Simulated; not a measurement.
## Kohn anomalies in ScAs (Fm-3m)

Aim: see how the phonons of ScAs (Fm-3m) along the first symmetry line respond to the electronic smearing.

Method: DFT PBEsol, scalar-relativistic, plane waves, PAW; PAW set soft_1.

### Step 1. The structure

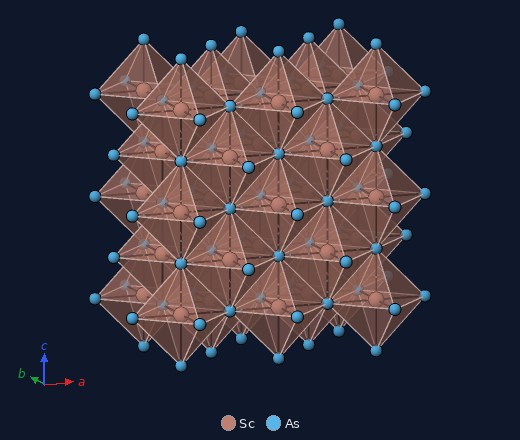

The cell as given, slightly off an axis (scandium pink, arsenic blue). 2×1×2 cells are drawn. This picture shows the conventional cell, with its axes. Some periodic images of atoms are drawn too.

### Step 2. Relaxation

The structure is brought to rest under this functional.

input.yaml

```yaml
crystal:
  lattice:
    - [0.0, 2.732, 2.732]
    - [2.732, 0.0, 2.732]
    - [2.732, 2.732, 0.0]
  atoms:
    - { symbol: Sc, position: [0.0, 0.0, 0.0] }
    - { symbol: As, position: [0.5, 0.5, 0.5] }
kpoints:
  mp_grid: { grid: [10, 10, 10] }
hamiltonian:
  xc: pbesol
  pseudopotentials: { kind: paw, paw: { folder: soft_1 }, xc_functional: pbe }
scf:
  occupations: { method: gaussian, width: 0.1 }
output:
  forces: true
  stress: true
  eigenvalues: true
relax:
  adjacent_minimum: "off"
  f_tol: 0.005
  max_steps: 80
  cell: { stress_tol: 0.05 }
```

On the command line:

```
$ dft run input.yaml --threads 4 --pin off --max-ram 12288MiB --backend cpu --events-out ev --progress --plain --runs-dir out
```

Numbers of over 12 decimals in the logs are rounded to 6 here.

What it wrote:

```text
[the first part of the log is left out]
  E_xc         = -157.029805
  E_vxc        = -181.404588  (∫ρ·V_xc dr)
  E_paw        = -2937.637516  (= ΣΔE_a)
  E_vpaw       = -285.000855  (= ΣTr[D̂ρ^β])
  E_aug_tail   = 0.000030  (compensation charges beyond the density's cutoff)
  E_ewald      = -2589.805430
  E_core_change = 1.095455  (= ΣΔE_core)
  E_smearing   = -0.002433  (= −TS)
  E_closure    = 0.000000  (closes the sum)
  Σ components = -6927.243369   (vs F -6927.243369, Δ=0.00e0)
--- Forces (eV/Å), atoms counted from 1 ---
  atom   1  Sc    -0.00000000     0.00000000     0.00000000
  atom   2  As    -0.00000000     0.00000000     0.00000000
  max |Σ_I F_I| component: 3.81e-30 eV/Å
--- Stress (GPa, compression-positive) ---
       -0.003836      -0.000000       0.000000
       -0.000000      -0.003836      -0.000000
       -0.000000      -0.000000      -0.003836
  P = ⅓ Tr σ = -0.0038 GPa (-0.038 kbar)
--- Band table (eV; the first three rows and the last of 47) ---
  k-point 0: bands = ["-38.2196", "-23.6685", "-23.6685", "-23.6507", "-23.6507", "-23.6507", "-16.9163", "-16.9163", "-16.9163", "-0.7789", "11.9938", "11.9938", "11.9938", "12.0009", "12.0009", "12.0009", "12.4897"]
  k-point 1: bands = ["-38.2188", "-23.6688", "-23.6688", "-23.6507", "-23.6506", "-23.6506", "-16.9272", "-16.9166", "-16.9166", "-0.6535", "10.6995", "11.0864", "11.0864", "12.1844", "12.1844", "12.5869", "13.4624"]
  k-point 2: bands = ["-38.2165", "-23.6695", "-23.6695", "-23.6506", "-23.6501", "-23.6501", "-16.9553", "-16.9173", "-16.9173", "-0.2971", "9.0948", "10.2093", "10.2093", "12.4998", "12.4998", "12.8325", "14.7222"]
  k-point 46: bands = ["-38.2080", "-23.6695", "-23.6671", "-23.6504", "-23.6490", "-23.6473", "-16.9898", "-16.9726", "-16.9518", "1.0270", "7.6545", "8.2333", "8.6320", "12.7882", "13.6444", "13.8866", "14.0471"]
--- Relaxed structure (4 steps of the walk, 4 accepted, 1 SCFs on fresh bases) ---
  F+E_penalty+E_count = -6927.24336914 eV   max|allowed force component| = 8.875e-31 eV/Å   (the final SCF, on the basis selected at the relaxed cell)
  cell:  # Å, volume = 39.5836 Å³
    - [0, 2.704966, 2.704966]
    - [2.704966, 0, 2.704966]
    - [2.704966, 2.704966, 0]
  atoms:
    - { symbol: Sc, position: [0, 0, 0] }
    - { symbol: As, position: [0.5, 0.5, 0.5] }
```

Wall time 3.4 s (4 threads of Arm Neoverse V1, shared host); peak memory 0.36 GiB.

The steps of the relaxation:

```csv
step,energy less that of the first step (eV),largest force component (eV/Å),pressure (GPa),volume (Å³)
1,0.0000,0.0000,-2.60,40.78
2,-0.0050,0.0000,2.03,38.76
3,-0.0101,0.0000,-0.09,39.62
4,-0.0101,0.0000,0.00,39.58
5,-0.0100,0.0000,0.00,39.58
```

The log counts 1 steps on a newly chosen plane-wave basis, not all of them marked here; energy and pressure can jump at such steps.

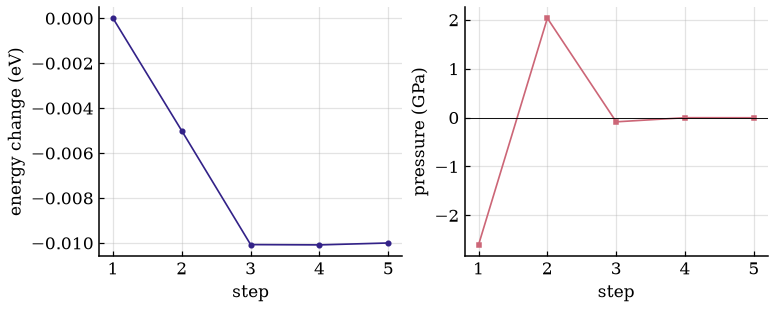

Energy and pressure along the relaxation.

```csv
"conventional cell, symmetrised",before,after,change
a (Å),5.464,5.410,-1.0 %
b (Å),5.464,5.410,-1.0 %
c (Å),5.464,5.410,-1.0 %
volume (Å³/atom),20.39,19.79,-2.9 %
```

The relaxed structure:

```cif
data_structure
_symmetry_space_group_name_H-M 'P 1'
_symmetry_Int_Tables_number 1
_cell_length_a 3.8254
_cell_length_b 3.8254
_cell_length_c 3.8254
_cell_angle_alpha 60.000
_cell_angle_beta 60.000
_cell_angle_gamma 60.000
_cell_volume 39.58
loop_
_atom_site_label
_atom_site_type_symbol
_atom_site_fract_x
_atom_site_fract_y
_atom_site_fract_z
_atom_site_occupancy
Sc1 Sc 0.00000 0.00000 0.00000 1
As2 As 0.50000 0.50000 0.50000 1
```

Numbers from this step:

```
pressure          : -0.003836 GPa
volume per atom   : 19.79 Å³/atom
metallic on mesh  : yes
gap on the k-mesh : 0 eV
```

The largest force is now zero by symmetry and the largest stress component 0.0038 GPa, small enough for phonons.

### Step 3. Phonons along a line: Fermi–Dirac smearing of 0.1 eV

Each wavevector is solved by itself, so no interpolation smooths a dip of the branch.

input.yaml

```yaml
crystal:
  lattice:
    - [0.0, 2.7049655207, 2.7049655207]
    - [2.7049655207, 0.0, 2.7049655207]
    - [2.7049655207, 2.7049655207, 0.0]
  atoms:
    - { symbol: Sc, position: [0.0, 0.0, 0.0] }
    - { symbol: As, position: [0.5, 0.5, 0.5] }
kpoints:
  mp_grid: { grid: [16, 16, 16] }
hamiltonian:
  xc: pbesol
  pseudopotentials: { kind: paw, paw: { folder: soft_1 }, xc_functional: pbe }
scf:
  occupations: { method: fermi_dirac, width: 0.1 }
output:
  eigenvalues: true
phonons:
  method: dfpt
  qpoints:
    - [0, 0, 0]
    - [0.0625, 0.0, 0.0625]
    - [0.1875, 0.0, 0.1875]
    - [0.3125, 0.0, 0.3125]
    - [0.4375, 0.0, 0.4375]
```

What it wrote:

```text
[...]
Crystal: 2 atoms, lattice volume = 39.584 Å³
Basis set: ecut = 420 eV, 749 PW (Γ), exchange–correlation on 54×54×54 points (8 copies of the dense FFT grid, shifted against one another)
Bands: 17, of which v1, the nominal top of the filled ones, is band 13 counted from 1 (12 counted from 0)
Symmetry: 48 space group operations
k-points: 145 of 4096
[...]
SCF iter   1: F=—  HF=-6927.376125 eV  |F-HF|=—  |Δ(HF+E_count)|=         —  Δρ=3.72e-2  dr2=5.08e-1  ethr=3.10e-3  ⟨swp⟩=5.0  Hψ=10330  notcnv=0
[...]
SCF iter  10: F=-6927.247610 eV  HF=-6927.247610 eV  |F-HF|=0.00e0  |Δ(HF+E_count)|=  5.45e-10  Δρ=9.85e-8  dr2=1.48e-12  ethr=1.00e-12  ⟨swp⟩=4.0  Hψ=12566  notcnv=0
SCF 1 converged in 10 iterations: F = -6927.247610 eV  dr2 = 1.48e-12
[...]
NSCF: frozen V_eff on 145 k-points
[...]
DFPT response loops at q = (0, 0, 0) (fractional): preconditioner auto → Kerker (q_TF=auto, 2.544 Å⁻¹) (partly filled bands, converged f_vac=0.000); β = 1.00, the filter's whole step (`scf.mixing.beta` (0.50) is not read by the response loops under this deck's `scf.mixing.preconditioner`; to damp them name `kerker` or `kerker_dos`, under which they read `scf.mixing.beta`, and type it under 1.00, their step now; both keys bind the ground state too); Broyden in place of MSR1
[...]
SCF converged after 10 iterations
Free energy (F): -6927.247610 eV
[...]
Internal energy: -6927.237738 eV  (E = F + TS)
E sigma→0 (E₀):  -6927.242674 eV
Entropy (-TS):   -0.009872 eV (-4.936 meV/atom)
Fermi energy:    10.981352 eV
[...]
--- Band table (eV; the first three rows and the last of 145) ---
  k-point 0: bands = [... 9 lower, -0.7782, 11.9942, 11.9942, 11.9942, 12.0016, 12.0016, 12.0016, 12.4901]
  k-point 1: bands = [... 9 lower, -0.7288, 11.2540, 11.4578, 11.4578, 12.1152, 12.1152, 12.4390, 13.0110]
  k-point 2: bands = [... 9 lower, -0.5837, 10.3066, 10.8499, 10.8499, 12.2464, 12.2464, 12.6591, 13.7750]
  k-point 144: bands = [... 9 lower, 1.0499, 7.9109, 7.9109, 8.5176, 13.2861, 13.2861, 13.9320, 14.0478]
--- Phonons (Γ-DFPT): 2 representative perturbations + reference (Σ response iterations 6) ---
  ASR residual: 1.663e-4 → 0.000e0 eV/Å²; symmetrization residual: 3.123e-7 eV/Å²
  ASR residual per site (eV/Å²): 1.66e-4 8.49e-5
  Γ frequencies (cm⁻¹): 0.00 0.00 0.00 249.29 249.29 249.29
  non-analytic LO–TO correction: not included (Born effective charges unavailable; polar crystals: no LO–TO splitting at Γ)
--- Phonons (arbitrary-q DFPT): 5 explicit q-points ---
  q = [0, 0, 0] (of the zone-centre solve; hermiticity 9.73e-8, symmetrization 2.93e-12): 0.00 0.00 0.00 249.29 249.29 249.29
  q = [0.0625, 0, 0.0625] (4 solved perturbations in 3616 linear systems a pass and spin channel, the states on 1160 of 4096 k-point pairs; hermiticity 1.43e-7, symmetrization 2.87e-11): 21.74 21.74 49.72 244.23 248.62 248.62
[...]
sum rule: each row above includes the acoustic sum rule's correction from the zone centre's row sums; it moved no ω² by more than (1.00 cm⁻¹)²
```

It took 4.6 min on 4 threads; peak memory 2.1 GiB.

In the SCF lines HF is the Harris–Foulkes energy and dr2 the Hartree energy of the density residual, in eV; the loop may stop once dr2 is under the threshold and the program's other checks hold. Hψ counts applications of the Hamiltonian.

Each wavevector solved by linear response. The frequency by |q| along the line:

```csv
|q| along the line (Å⁻¹),mode 1 = mode 2 (cm⁻¹),mode 3 (cm⁻¹),mode 4 (cm⁻¹),mode 5 (cm⁻¹),mode 6 (cm⁻¹)
0.000,0,0,249,249,249
0.145,21.7,49.7,244,249,249
0.435,60.2,139,242,248,248
0.726,89.5,185,220,246,246
1.016,106,137,238,238,248
```

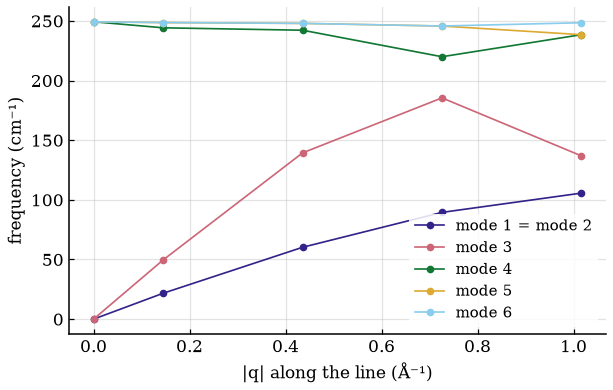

Frequency, plotted against |q| along the line.

### Step 4. Phonons along a line: Fermi–Dirac smearing of 0.25 eV

Each wavevector is solved by itself, so no interpolation smooths a dip of the branch.

input.yaml, as its differences from that of step 3:

```diff
@@ -14,3 +14,3 @@
 scf:
-  occupations: { method: fermi_dirac, width: 0.1 }
+  occupations: { method: fermi_dirac, width: 0.25 }
 output:
```

Wider smearing eases the sum over k-points of a metal but moves the result away from its zero-temperature value.

What it wrote:

```text
band count auto-derived: 19 (N_el = 26.0; filled up to band 13; 17 by the electrons, moments and atoms)
[...]
Crystal: 2 atoms, lattice volume = 39.584 Å³
Basis set: ecut = 420 eV, 749 PW (Γ), exchange–correlation on 54×54×54 points (8 copies of the dense FFT grid, shifted against one another)
Bands: 19, of which v1, the nominal top of the filled ones, is band 13 counted from 1 (12 counted from 0)
Symmetry: 48 space group operations
k-points: 145 of 4096
[...]
SCF iter   1: F=—  HF=-6927.413528 eV  |F-HF|=—  |Δ(HF+E_count)|=         —  Δρ=3.74e-2  dr2=5.30e-1  ethr=3.10e-3  ⟨swp⟩=5.0  Hψ=11118  notcnv=0
[...]
SCF iter  10: F=-6927.278600 eV  HF=-6927.278600 eV  |F-HF|=3.64e-12  |Δ(HF+E_count)|=  5.09e-11  Δρ=1.08e-7  dr2=5.88e-12  ethr=1.00e-12  ⟨swp⟩=3.5  Hψ=11988  notcnv=0
SCF 1 converged in 10 iterations: F = -6927.278600 eV  dr2 = 5.88e-12
[...]
SCF converged after 10 iterations
Free energy (F): -6927.278600 eV
[...]
Internal energy: -6927.190892 eV  (E = F + TS)
E sigma→0 (E₀):  -6927.234746 eV
Entropy (-TS):   -0.087708 eV (-43.854 meV/atom)
Fermi energy:    10.980169 eV
[...]
--- Band table (eV; the first three rows and the last of 145) ---
  k-point 0: bands = [... 9 lower, -0.7856, 11.9935, 11.9935, 11.9935, 12.0027, 12.0027, 12.0027, 12.5004, ... 2 higher]
  k-point 1: bands = [... 9 lower, -0.7362, 11.2521, 11.4564, 11.4564, 12.1231, 12.1231, 12.4417, 13.0154, ... 2 higher]
  k-point 2: bands = [... 9 lower, -0.5911, 10.3036, 10.8489, 10.8489, 12.2552, 12.2552, 12.6633, 13.7784, ... 2 higher]
  k-point 144: bands = [... 9 lower, 1.0406, 7.9080, 7.9080, 8.5148, 13.2942, 13.2942, 13.9410, 14.0614, ... 2 higher]
[...]
ASR residual: 9.181e-4 → 0.000e0 eV/Å²; symmetrization residual: 4.688e-8 eV/Å²
  ASR residual per site (eV/Å²): 9.18e-4 3.80e-7
  Γ frequencies (cm⁻¹): 0.00 0.00 0.00 250.37 250.37 250.37
[...]
--- Phonons (arbitrary-q DFPT): 5 explicit q-points ---
[...]
```

Elapsed: 5.5 min, on 4 threads; peak memory 2.3 GiB; 21 min of CPU time.

Each wavevector solved by linear response. Frequency against |q| along the line:

```csv
|q| along the line (Å⁻¹),mode 1 = mode 2 (cm⁻¹),mode 3 (cm⁻¹),mode 4 (cm⁻¹),mode 5 (cm⁻¹),mode 6 (cm⁻¹)
0.000,0,0,250,250,250
0.145,21.2,49.7,247,250,250
0.435,59.1,139,234,249,249
0.726,88.0,182,218,248,248
1.016,104,134,244,244,249
```

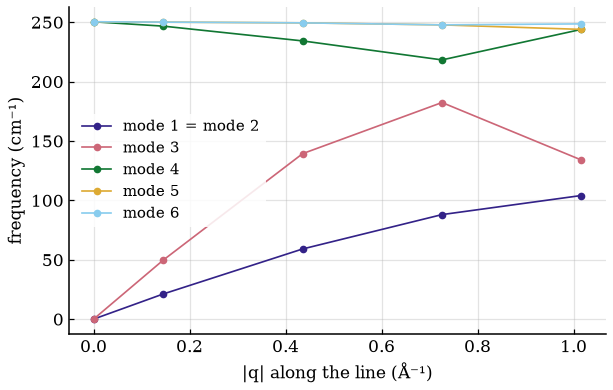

Frequency against |q| along the line.

Against step 3 (now smearing width 0.25 eV), the free energy moves by -15.5 meV an atom.

### Step 5. Phonons along a line: Fermi–Dirac smearing of 0.04 eV

Each wavevector is solved by itself, so no interpolation smooths a dip of the branch.

input.yaml, as its differences from that of step 4:

```diff
@@ -14,3 +14,3 @@
 scf:
-  occupations: { method: fermi_dirac, width: 0.25 }
+  occupations: { method: fermi_dirac, width: 0.04 }
 output:
```

Narrower smearing comes nearer the zero-temperature value but asks more of the mesh.

What it wrote:

```text
[...]
Crystal: 2 atoms, lattice volume = 39.584 Å³
Basis set: ecut = 420 eV, 749 PW (Γ), exchange–correlation on 54×54×54 points (8 copies of the dense FFT grid, shifted against one another)
Bands: 17, of which v1, the nominal top of the filled ones, is band 13 counted from 1 (12 counted from 0)
Symmetry: 48 space group operations
k-points: 145 of 4096
[...]
SCF iter   1: F=—  HF=-6927.371433 eV  |F-HF|=—  |Δ(HF+E_count)|=         —  Δρ=3.72e-2  dr2=5.06e-1  ethr=3.10e-3  ⟨swp⟩=5.2  Hψ=10445  notcnv=0
[...]
SCF iter  10: F=-6927.243364 eV  HF=-6927.243364 eV  |F-HF|=0.00e0  |Δ(HF+E_count)|=  5.62e-10  Δρ=1.00e-7  dr2=1.52e-12  ethr=1.00e-12  ⟨swp⟩=4.0  Hψ=12531  notcnv=0
SCF 1 converged in 10 iterations: F = -6927.243364 eV  dr2 = 1.52e-12
[...]
SCF converged after 10 iterations
Free energy (F): -6927.243364 eV
[...]
Internal energy: -6927.241545 eV  (E = F + TS)
E sigma→0 (E₀):  -6927.242454 eV
Entropy (-TS):   -0.001819 eV (-0.909 meV/atom)
Fermi energy:    10.995127 eV
[...]
--- Band table (eV; the first three rows and the last of 145) ---
  k-point 0: bands = [... 9 lower, -0.7774, 11.9935, 11.9935, 11.9935, 12.0024, 12.0024, 12.0024, 12.4893]
  k-point 1: bands = [... 9 lower, -0.7281, 11.2543, 11.4581, 11.4581, 12.1146, 12.1146, 12.4389, 13.0108]
  k-point 2: bands = [... 9 lower, -0.5829, 10.3069, 10.8500, 10.8500, 12.2457, 12.2457, 12.6589, 13.7748]
  k-point 144: bands = [... 9 lower, 1.0508, 7.9112, 7.9112, 8.5180, 13.2855, 13.2855, 13.9314, 14.0467]
[...]
ASR residual: 8.324e-5 → 0.000e0 eV/Å²; symmetrization residual: 2.436e-7 eV/Å²
  ASR residual per site (eV/Å²): 7.43e-5 8.32e-5
  Γ frequencies (cm⁻¹): 0.00 0.00 0.00 249.08 249.08 249.08
[...]
--- Phonons (arbitrary-q DFPT): 5 explicit q-points ---
[...]
```

Run time: 4.7 min. Hardware: 4 threads; peak memory 2.1 GiB.

(Continued in part 2 of 2.)

[Logs are printed without paths, hosts, clocks, repeated set-up lines and the standing remarks that a program may print on its own settings, such as how far it seeks lower states.]

[Hosts, paths, dates, database ids (printed as entryN), source tags and the programs' standing remarks are cut or masked in the printed files.]
